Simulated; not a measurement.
**Where Mg_Al puts its levels in the gap of AlN (P6_3mc)**

Wanted: the transition levels of a substitutional impurity in AlN (P6_3mc), from a cell of 72 host atoms with 1 Al taken out and 1 Mg put in.

Calculated with an electronic-structure code; place-levels on r2SCAN runs: charge-transition levels and formation energies with image-charge correction and potential alignment at the atomic sites; PAW set soft_1.

In doubt: warnings of the run leave room for a lower electronic state (in some of the runs), so energies may not be the lowest and differences between runs may mislead.

**1. The starting structure**

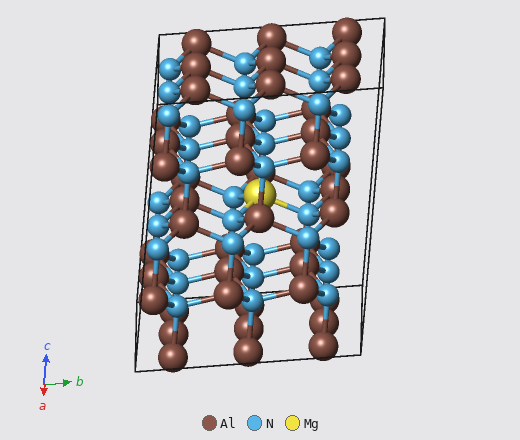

The starting structure, seen slightly off an axis (aluminium brown, nitrogen blue, magnesium yellow). Some periodic images of atoms are drawn too.

The cell holds 72 atoms: 35 Al, 36 N and 1 Mg. Cell: a = 9.320 Å, b = 9.320 Å, c = 9.956 Å, α = 90.0°, β = 90.0°, γ = 120.0°. It derives from AlN (space group P6_3mc). Nearest the centre at fractional (0.444, 0.556, 0.500): Mg34 at 0.00 Å, N11 at 1.89 Å, N43 at 1.89 Å, N35 at 1.89 Å, N40 at 1.90 Å, Al9 at 3.07 Å, Al13 at 3.07 Å, Al41 at 3.07 Å.

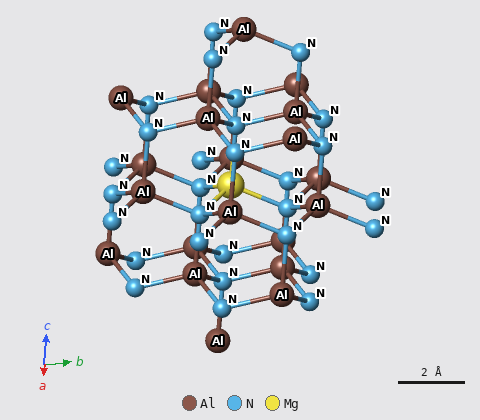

The atoms within 5 Å of the centre.

Coordinates:

```xyz
72
Lattice="9.3196 0.0000 0.0000 -4.6598 8.0710 0.0000 0.0000 0.0000 9.9565" Properties=species:S:1:pos:R:3 pbc="T T T"
Al    1.5533    0.8968    2.4852
Al    0.0000    1.7936    4.9743
N     1.5533    0.8968    4.3848
N     0.0000    1.7936    1.8957
Al    1.5533    0.8968    7.4634
Al    0.0000    1.7936    9.9525
N     1.5533    0.8968    9.3631
N     0.0000    1.7936    6.8739
Al    0.0000    3.5871    2.4852
Al   -1.5533    4.4839    4.9743
N     0.0000    3.5871    4.3848
N    -1.5533    4.4839    1.8957
Al    0.0000    3.5871    7.4634
Al   -1.5533    4.4839    9.9525
N     0.0000    3.5871    9.3631
N    -1.5533    4.4839    6.8739
Al   -1.5533    6.2774    2.4852
Al   -3.1065    7.1742    4.9743
N    -1.5533    6.2774    4.3848
N    -3.1065    7.1742    1.8957
Al   -1.5533    6.2774    7.4634
Al   -3.1065    7.1742    9.9525
N    -1.5533    6.2774    9.3631
N    -3.1065    7.1742    6.8739
Al    4.6598    0.8968    2.4852
Al    3.1065    1.7936    4.9743
N     4.6598    0.8968    4.3848
N     3.1065    1.7936    1.8957
Al    4.6598    0.8968    7.4634
Al    3.1065    1.7936    9.9525
N     4.6598    0.8968    9.3631
N     3.1065    1.7936    6.8739
Al    3.1065    3.5871    2.4852
Mg    1.5533    4.4839    4.9743
N     3.1065    3.5871    4.3848
N     1.5533    4.4839    1.8957
Al    3.1065    3.5871    7.4634
Al    1.5533    4.4839    9.9525
N     3.1065    3.5871    9.3631
N     1.5533    4.4839    6.8739
Al    1.5533    6.2774    2.4852
Al    0.0000    7.1742    4.9743
N     1.5533    6.2774    4.3848
N     0.0000    7.1742    1.8957
Al    1.5533    6.2774    7.4634
Al    0.0000    7.1742    9.9525
N     1.5533    6.2774    9.3631
N     0.0000    7.1742    6.8739
Al    7.7663    0.8968    2.4852
Al    6.2130    1.7936    4.9743
N     7.7663    0.8968    4.3848
N     6.2130    1.7936    1.8957
Al    7.7663    0.8968    7.4634
Al    6.2130    1.7936    9.9525
N     7.7663    0.8968    9.3631
N     6.2130    1.7936    6.8739
Al    6.2130    3.5871    2.4852
Al    4.6598    4.4839    4.9743
N     6.2130    3.5871    4.3848
N     4.6598    4.4839    1.8957
Al    6.2130    3.5871    7.4634
Al    4.6598    4.4839    9.9525
N     6.2130    3.5871    9.3631
N     4.6598    4.4839    6.8739
Al    4.6598    6.2774    2.4852
Al    3.1065    7.1742    4.9743
N     4.6598    6.2774    4.3848
N     3.1065    7.1742    1.8957
Al    4.6598    6.2774    7.4634
Al    3.1065    7.1742    9.9525
N     4.6598    6.2774    9.3631
N     3.1065    7.1742    6.8739
```

Known beforehand: the electronic dielectric constant, (4.49, 4.49, 4.72), and the static one, (8.15, 8.15, 9.65), computed on the host (DFPT, PBEsol, on the r2SCAN cell), and a cell off the functional's own equilibrium shifts the ionic part.

The cell's shortest repeat is 9.3 Å.

**2. What was run first**

A transition level is the Fermi level at which two charge states cost the same, so each charge needs its own total energy, at its own relaxed structure.

Each atom starts 0.05 Å or so off its site in a random direction: a symmetric start keeps its symmetry, and would miss off-centre moves and Jahn–Teller distortions. Forces are taken at one point at (¼, ¼, ¼). The cell holds 1 electron more than the neutral one, with a uniform background that keeps it neutral on the whole.

The sampling was tested on the host first: at the k-points planned (1x1x1 shifted 0.25 0.25 0.25) its energy lies -0.014 eV an atom from the dense-mesh value, under the bound of 0.02 eV set for this test; that bounds the host's error, not the defect's.

One of the inputs; charge, spin and start change from state to state.

The input, qm1.relax/input.yaml:

```yaml
crystal:
  lattice:
    - [3.10652185, 3.0e-08, 0.0]
    - [-1.55326095, 2.69032682, 0.0]
    - [0.0, 0.0, 4.97823886]
  atoms:
    - { symbol: Al, position: [0.66666667, 0.33333333, 0.49920333] }
    - { symbol: Al, position: [0.33333333, 0.66666667, 0.99920333] }
    - { symbol: "N", position: [0.66666667, 0.33333333, 0.88079667] }
    - { symbol: "N", position: [0.33333333, 0.66666667, 0.38079667] }
  supercell: [3, 3, 2]
  defects: [{ substitution: { at: 33, symbol: Mg } }]
total_charge: -1
basis:
  ecutwfc: 500
  xc_grid: 2
hamiltonian:
  xc: r2scan
  pseudopotentials: { kind: paw, paw: { folder: soft_1 } }
kpoints:
  mp_grid: { grid: [1, 1, 1], shift: [0.25, 0.25, 0.25] }
scf:
  occupations: { method: fixed }
  max_iter: 100
output:
  forces: true
  charged_corrections: { epsilon: [4.49, 4.49, 4.72], static_epsilon: [8.15, 8.15, 9.65] }
relax:
  f_tol: 0.02
  max_steps: 80
  random_displacement: { amplitude: 0.05, seed: 2201 }
checkpoint:
  write: "../qm1.relax.run"
  compress: false
  write_wavefunctions: true
  write_every: 100000
```

Run with:

```bash
$ dft run input.yaml --threads 4 --pin off --max-ram 7536MiB --backend cpu --events-out ev --progress --plain --runs-dir out
```

Defect states can disperse in a cell of this size, so the energy is taken again at a 2×2×2 shifted mesh, on the relaxed structure.

The run of this state that the levels use, under r2SCAN:

The input, qm1.point/input.yaml:

```yaml
crystal:
  checkpoint: "../qm1.relax.run"
  host: checkpoint
total_charge: -1
basis:
  ecutwfc: 500
  xc_grid: 2
hamiltonian:
  xc: r2scan
  pseudopotentials: { kind: paw, paw: { folder: soft_1 } }
kpoints:
  mp_grid: { grid: [2, 2, 2], shift: [0.5, 0.5, 0.5] }
scf:
  occupations: { method: fermi_dirac, width: 0.01 }
  max_iter: 100
output:
  forces: true
  eigenvalues: true
  charged_corrections:
    epsilon: [4.49, 4.49, 4.72]
    static_epsilon: [8.15, 8.15, 9.65]
    defect_position: [0.444444, 0.555556, 0.499602]
  eigenstates: { localisation: true }
  populations: true
  band_densities: [{ bands: [v1, v1] }, { bands: [c1, c1] }]
  write_density: true
  write_potential: true
  volumetric_format: npy
checkpoint:
  read: "../qm1.relax.run"
  write: "../qm1.point.run"
  compress: false
  write_wavefunctions: false
  write_every: 100000
```

Relaxations under r2SCAN at one point at (¼, ¼, ¼); times on 4 threads of AMD EPYC 7R13 (Zen 3), shared host:

```csv
charge,moment (μB),occupations,outcome,steps,largest displacement against the far atoms (Å),time
−1,0,fixed,converged,5,0.13,64 s
0,1,fixed,converged,15,0.18,7.2 min
+1,0,fixed,converged,7,0.16,2.5 min
+1,2,fixed,converged,6,0.17,3.6 min
```

Single points under r2SCAN at a 2×2×2 shifted mesh; times on 4 threads of AMD EPYC 7R13 (Zen 3), shared host:

```
charge  moment (μB)  occupations    outcome     time
    −1            0  fermi-dirac  converged     67 s
     0            1  fermi-dirac  converged    3 min
    +1            0  fermi-dirac  converged     89 s
    +1            2  fermi-dirac  converged  3.6 min
```

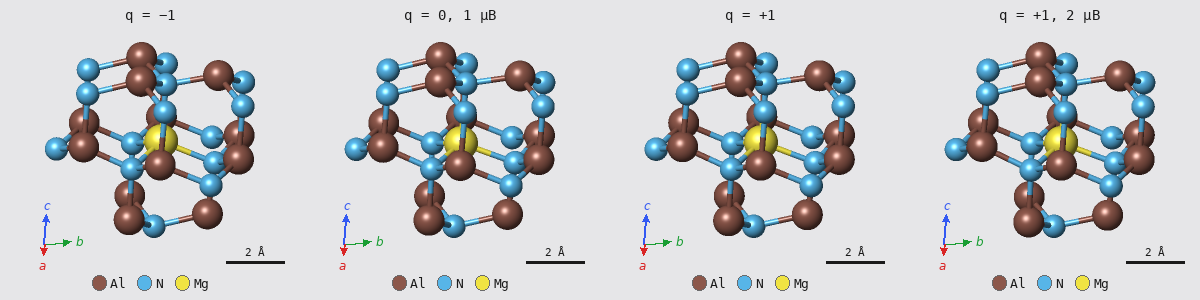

The structures near the centre after relaxation with r2SCAN, by charge.

Distances (Å) from Mg34 to the nearest atoms after relaxation with r2SCAN:

| charge | moment (μB) | 1. | 2. | 3. | 4. | 5. | 6. |
| --- | --- | --- | --- | --- | --- | --- | --- |
| −1 | 0 | N 2.01 | N 2.01 | N 2.01 | N 2.04 | Al 3.06 | Al 3.06 |
| 0 | 1 | N 1.99 | N 1.99 | N 2.00 | N 2.14 | N 2.99 | Al 3.01 |
| +1 | 0 | N 1.99 | N 2.01 | N 2.02 | N 2.11 | N 3.02 | Al 3.04 |
| +1 | 2 | N 2.01 | N 2.01 | N 2.05 | N 2.11 | N 3.00 | Al 3.04 |

**3. place-levels, r2SCAN**

A charged cell interacts with its images and the background, and its potential has another zero than the host's. place-levels removes the first by a point-charge model, screened by the static dielectric constant since the ions have relaxed around the charge, and the second by comparing potentials at atoms far from the defect.

The host is a run of the defect-free crystal in the same cutoffs, grids and k-points, so that basis and sampling errors cancel in part in the differences. The host is run in a cell of 8 atoms on a matching mesh. Its band edges are searched through the zone by a band path, so the gap is smaller than, or equal to, that on the mesh. Chemical potentials are energies per atom of Al (fcc) and Mg (hcp), run with the same functional and cutoff.

The input, levels.point.yaml:

```yaml
host:
  run: host.point.run
states: [qm1.point.run, q0_M1.point.run, qp1.point.run, qp1_M2.point.run]
geometry_from:
  qm1.point.run: qm1.relax.run
  q0_M1.point.run: q0_M1.relax.run
  qp1.point.run: qp1.relax.run
  qp1_M2.point.run: qp1_M2.relax.run
  host.point.run: host.relax.run
chemical_potentials:
  Al:
    energy: -540.418346
    dataset: <sha256 of the dataset>
  Mg:
    energy: -1926.407918
    dataset: "<sha256 of the dataset>"
epsilon: [4.49, 4.49, 4.72]
static_epsilon: [8.15, 8.15, 9.65]
vertical:
  - { from: qm1.point.run, to: qm1.point_neutral.run }
  - { from: qp1.point.run, to: qp1.point_neutral.run }
  - { from: qp1_M2.point.run, to: qp1_M2.point_neutral.run }
```

Run with:

```bash
$ dft place-levels levels.point.yaml -- --threads 4 --pin off --max-ram 7536MiB
```

Numbers of over 12 decimals in the logs are rounded to 6 here.

The program printed:

```text
[... repeated set-up lines and file paths are left out, and long positions are rounded to six places ...]
(+1/0) 0.000 eV above the valence edge (-0.216 eV without the band-filling correction), 4.878 eV under the conduction edge
(0/-1) 0.316 eV above the valence edge, 4.561 eV under the conduction edge
formation energy of charge +1: +3.743 eV with the Fermi level at the valence edge
formation energy of charge 0: +3.743 eV with the Fermi level at the valence edge
formation energy of charge -1: +4.059 eV with the Fermi level at the valence edge
vertical -1 to 0: no energy, since no alignment is typed
  the change from vertical[0].from (qm1.point.run) to vertical[0].to (qm1.point_neutral.run): by its potential at epsilon [4.49, 4.49, 4.72] it stands at 0.472 0.528 0.457, with an rms radius of about 3.3 Å (1.8 1.8 2.1 Å across the planes of the cell's [...]
vertical +1 to 0: no energy, since no alignment is typed
  the change from vertical[1].from (qp1.point.run) to vertical[1].to (qp1.point_neutral.run): by its potential at epsilon [4.49, 4.49, 4.72] it stands at 0.433 0.542 0.364, with an rms radius of about 4.8 Å (2.9 2.6 2.7 Å across the planes of the cell's [...]
vertical +1 to 0: no energy, since no alignment is typed
  the change from vertical[2].from (qp1_M2.point.run) to vertical[2].to (qp1_M2.point_neutral.run): by its potential at epsilon [4.49, 4.49, 4.72] it stands at 0.472 0.527 0.444, with an rms radius of about 3.0 Å (1.8 1.8 1.6 Å across the planes of the cell's [...]
  edges by r2scan, gap 4.878 eV; the host is sampled to repeats of 18.64 Å
  the defect's cells are sampled to repeats of 18.64 Å, like sampling
  charge +1: -34814.4615 eV with its correction of +0.193 eV, at epsilon [8.15, 8.15, 9.65], aligned at sites: -0.0700 eV, mean over 33 atomic sites at or beyond 4.66 Å from the host's site at [0.4444, 0.5556, 0.4997] by the defect at [0.4444, 0.5556, [...]
  charge 0: +0.000 eV for its dipole among its images, +0.010 omitted
  charge -1: -34800.5243 eV with its correction of +0.247 eV, at epsilon [8.15, 8.15, 9.65], aligned at sites: +0.0156 eV, mean over 33 atomic sites at or beyond 4.66 Å from the host's site at [0.4444, 0.5556, 0.4997] by the defect at [0.4444, 0.5556, [...]
  charge +1: states[2] (qp1.point.run) stands 0.134 eV higher, with a moment of 0.00 μB against 2.00
  states[2] (qp1.point.run): levels filled in part (TS 0.015 eV): its energy is of no whole electron's
  of states[3] (qp1_M2.point.run): it parts from the run at its places by a charge that spreads by about 1.8 Å along one vector (1.4 Å or more is wide), by its potential at epsilon [4.49, 4.49, 4.72], taken for that of held ions (one typed too small widens [...]
  of states[1] (q0_M1.point.run): stability_check_not_made
  of states[0] (qm1.point.run): it parts from the run at its places by a charge that spreads by about 1.8 Å along one vector (1.4 Å or more is wide), by its potential at epsilon [4.49, 4.49, 4.72], taken for that of held ions (one typed too small widens it), [...]
  of states[2] (qp1.point.run): it parts from the run at its places by a charge that spreads by about 2.9 Å along one vector (1.4 Å or more is wide), by its potential at epsilon [4.49, 4.49, 4.72], taken for that of held ions (one typed too small widens it), [...]
  of vertical[0].from (qm1.point.run): it parts from the run at its places by a charge that spreads by about 1.8 Å along one vector (1.4 Å or more is wide), by its potential at epsilon [4.49, 4.49, 4.72], taken for that of held ions (one typed too small [...]
  vertical[0].to (qm1.point_neutral.run): levels filled in part (TS 0.009 eV): its energy is of no whole electron's
  of vertical[0].to (qm1.point_neutral.run): stability_check_not_made
  vertical[1].from (qp1.point.run): levels filled in part (TS 0.015 eV): its energy is of no whole electron's
  of vertical[1].from (qp1.point.run): its displacements don't fall off away from the defect: farther atoms stand 0.011 Å off the host's places. [...]
  vertical[1].to (qp1.point_neutral.run): levels filled in part (TS 0.004 eV): its energy is of no whole electron's
  of vertical[1].to (qp1.point_neutral.run): its displacements don't fall off away from the defect: farther atoms stand 0.011 Å off the host's places. [...]
  of vertical[2].from (qp1_M2.point.run): its displacements don't fall off away from the defect: farther atoms stand 0.011 Å off the host's places. [...]
  vertical[2].to (qp1_M2.point_neutral.run): levels filled in part (TS 0.006 eV): its energy is of no whole electron's
  of vertical[2].to (qp1_M2.point_neutral.run): its displacements don't fall off away from the defect: farther atoms stand 0.011 Å off the host's places. [...]
```

It took 0.65 s on 4 threads of AMD EPYC 7R13 (Zen 3), shared host.

Levels between the charges placed, in eV above the valence top:

```csv
,gap (eV),(+1/0),(0/−1)
r2SCAN,4.88,0.00,0.32
```

Corrections by state:

```csv
charge,moment (μB),image terms and alignment (eV),band filling (eV),ε used,"over the lowest of its charge, as the program ranks them, band filling apart (eV)"
+1,2.0,0.193,-0.216,"principal values (8.15, 8.15, 9.65)",0.000
0,1.0,0.000,-,-,0.000
−1,0.0,0.247,-,"principal values (8.15, 8.15, 9.65)",0.000
+1,0.0,0.145,-,"principal values (8.15, 8.15, 9.65)",0.134
```

The charged structures listed were also run neutral, and place-levels reads from each pair, by the potential or the spins, how wide the charge is by which they differ; that can be the carrier of either run.

| charge | rms radius (Å) | spread where it is widest against the cell (Å) | wide from (Å) | reading |
| --- | --- | --- | --- | --- |
| +1 | 3.0 | 1.79 | 1.40 | wide |
| −1 | 3.3 | 1.79 | 1.40 | wide |

The neutral runs of these pairs need not share the spin of the lowest neutral state, and very wide values only mean spread over the cell.

From the program's caveats on the states, each cut to its opening words:

- charge +1 (2 μB), −1: it parts from the run at its places by a charge that spreads by about 1.8 Å along one vector (1.4 Å or more is wide), by its potential at epsilon [4.49, 4.49, [...]
- charge +1 (2 μB): a band-filling correction moves a carrier to the host's band edge, which changes its energy by -0.216 eV
- charge +1 (2 μB): its alignment with the host at atomic sites is doubtful: the mean over the far sites moves by -0.0528 eV from their farther parts to their nearer, more than [...]
- charge +1 (2 μB): the host's ions (past the first shell or, of a walk that freed a part, those that it held) aren't shown at rest: they stand up to 0.052 Å off their sites, 1.05 [...]
- charge +1 (2 μB), +1: its displacements don't fall off away from the defect: farther atoms stand 0.011 Å off the host's places
- charge +1 (2 μB), 0 (1 μB): flagged: stability check not made
- charge +1: it parts from the run at its places by a charge that spreads by about 2.9 Å along one vector (1.4 Å or more is wide), by its potential at epsilon [4.49, 4.49, [...]
- charge +1: the host's ions (past the first shell or, of a walk that freed a part, those that it held) aren't shown at rest: they stand up to 0.032 Å off their sites, 0.55 [...]

Chemical potentials of the elements' reference phases, run alike. Formation energy by charge state (elemental references; gap 4.88 eV):

| charge | at valence top (eV) | at conduction bottom (eV) | correction included (eV) |
| --- | --- | --- | --- |
| +1 | 3.74 | 8.62 | -0.02 |
| 0 | 3.74 | 3.74 | 0.00 |
| −1 | 4.06 | -0.82 | 0.25 |

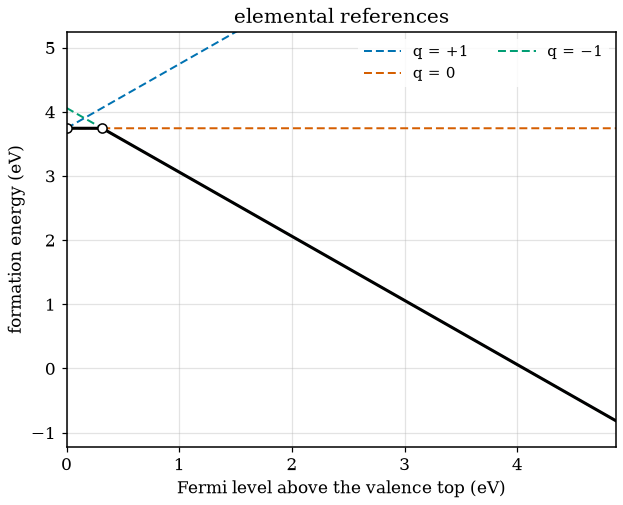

Formation energy against Fermi level; the thick line follows the lowest charge state and circles mark the transition levels.

Charge transition levels, in eV, zero at the valence-band top of the host:

```csv
,conduction bottom,valence top
Mg_Al,4.88,0.00
```

|  | level | energy (eV) |
| --- | --- | --- |
| Mg_Al | (+1/0) | 0.00 |
| Mg_Al | (0/−1) | 0.32 |

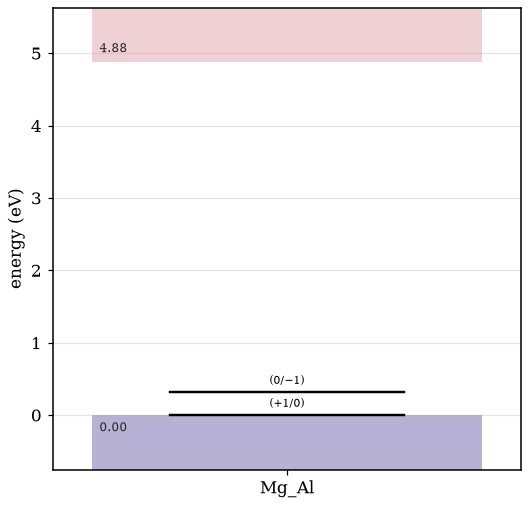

Charge transition levels. Shaded: valence and conduction bands.

**4. Effect of the sampling**

The relaxations' own energies give the levels at their sampling, for comparison.

The input, levels.relax_mesh.yaml:

```yaml
host:
  run: host.relax.run
states: [qm1.relax.run, q0_M1.relax.run, qp1.relax.run, qp1_M2.relax.run]
chemical_potentials:
  Al:
    energy: -540.418346
    dataset: <sha256 of the dataset>
  Mg:
    energy: -1926.407918
    dataset: "<sha256 of the dataset>"
```

Run with:

```bash
$ dft place-levels levels.relax_mesh.yaml -- --threads 4 --pin off --max-ram 7536MiB
```

The program printed:

```text
(+1/0) 0.026 eV beneath the valence edge (-0.213 eV without the band-filling correction), in the valence band
(0/-1) 0.334 eV above the valence edge, 4.552 eV under the conduction edge
formation energy of charge +1: +3.785 eV with the Fermi level at the valence edge
formation energy of charge 0: +3.759 eV with the Fermi level at the valence edge
formation energy of charge -1: +4.093 eV with the Fermi level at the valence edge
  edges by r2scan, gap 4.886 eV; the host is sampled to repeats of 13.64 Å
[... the lines on each state left out ...]
```

Wall time 0.19 s (4 threads).

Levels between neighbouring charges, in eV above the valence top:

|  | gap (eV) | (+1/0) | (0/−1) |
| --- | --- | --- | --- |
| one point at (¼, ¼, ¼) | 4.89 | -0.03 | 0.33 |
| a 2×2×2 shifted mesh | 4.88 | 0.00 | 0.32 |

Going from one point at (¼, ¼, ¼) to a 2×2×2 shifted mesh moves the levels that carry no band-filling term by up to 0.02 eV and formation energies against the elements by up to 0.04 eV; band-filling terms, which differ between samplings, are in these energies.

**5. Outcome**

| Property | Result |
| --- | --- |
| gap of the host | 4.88 eV (r2SCAN) |
| level (plus 1/0) | 0.00 eV above the valence top (-0.22 eV above the valence top without the band-filling term) |
| level (0/minus 1) | 0.32 eV above the valence top |
| lowest of the charges placed, just above the valence top (0.02 eV) | 0 |
| lowest of the charges placed, just below the conduction bottom (0.02 eV) | −1 |
| lowest formation energy at mid-gap of the charges run, elemental references | 1.62 eV |

In words: Of the charges placed (−1, 0 and +1), the lowest changes at 0.32 eV (0/−1) above the valence top, in a gap of 4.88 eV. Charges below −1 were not placed, so these runs say nothing of levels that involve them. States placed: +1 at 2 μB and 0 μB; 0 at 1 μB; −1 at 0 μB. Other spin states or structures, where not listed, weren't placed. The program finds carriers beyond a band edge of the host and adds a band-filling term at charge +1 (-0.22 eV); steps to such a charge show no bound level, and a defect level inside a band would be read the same way. Mg is taken at its element; compounds, which aren't counted here, bound the chemical potentials and would shift these formation energies. Going from one point at (¼, ¼, ¼) to a 2×2×2 shifted mesh moves the levels that carry no band-filling term by up to 0.02 eV and formation energies against the elements by up to 0.04 eV; band-filling terms, which differ between samplings, are in these energies. The program doubts the alignment of potentials for at least one state, a sign that the cell is small. Keep in mind: r2SCAN makes the gap too small and tends to spread out bound carriers; where a gas molecule sets a chemical potential or the host's formation energy, its binding is uncorrected; force components of up to 0.29 eV/Å remain in a run at the final settings.

[Logs are printed without paths, hosts, clocks, repeated set-up lines and the standing remarks that a program may print on its own settings, such as how far it seeks lower states.]

[Hosts, paths, dates, database ids (printed as entryN), source tags and the programs' standing remarks are cut or masked in the printed files.]

[Where a table of states has a column of steps, it counts the stored structures, which are thinned; the runs took as many ionic steps or more.]

[A defect's name tells the site on which it was built; relaxed atoms can leave that site.]

[For some hosts the program warned that the k-mesh of the response run may be too coarse for force constants and the static dielectric constant; such warnings are not shown here.]
